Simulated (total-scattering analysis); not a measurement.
# Heating wurtzite ZnS: energy and volume

432 atoms of wurtzite ZnS were heated step by step at zero pressure. The method: classical molecular dynamics, Stillinger-Weber II-VI potential (Zhou et al., Phys. Rev. B 88, 085309 (2013)). Each point is an average over 5.2 ps; the energy holds the mean potential energy and 3/2 kT of motion.

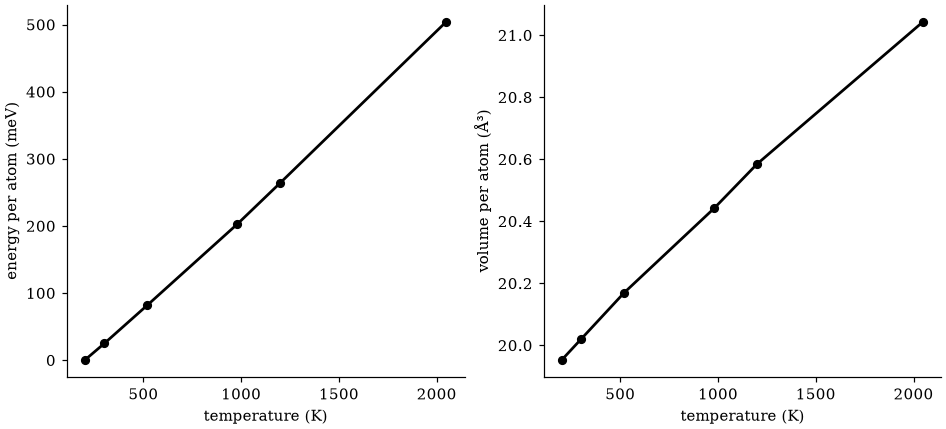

In the crystal the energy rises in a nearly straight line. Up to 520 K its slope is 2.98 k per atom (k is Boltzmann's constant). Classical mechanics gives 3 k for atoms on harmonic springs, half in motion and half in the springs: the rule of Dulong and Petit. Quantum effects, which this run leaves out, would lower it at low temperature. The volume per atom grows with it. A straight line up to 520 K means a linear expansion coefficient of 11 × 10⁻⁶ per K (a third of the relative slope of the volume). That is this potential's value, not a measured one. None of the runs shown melted in its few picoseconds. A small perfect crystal without a surface can be heated well beyond its melting point before it melts.

Values given without a source come from calculations.

The run (LAMMPS, dynamics of 29075 steps in all, ZnS, 432 atoms) took 33 s on 1 thread of Arm Neoverse V2, shared host.
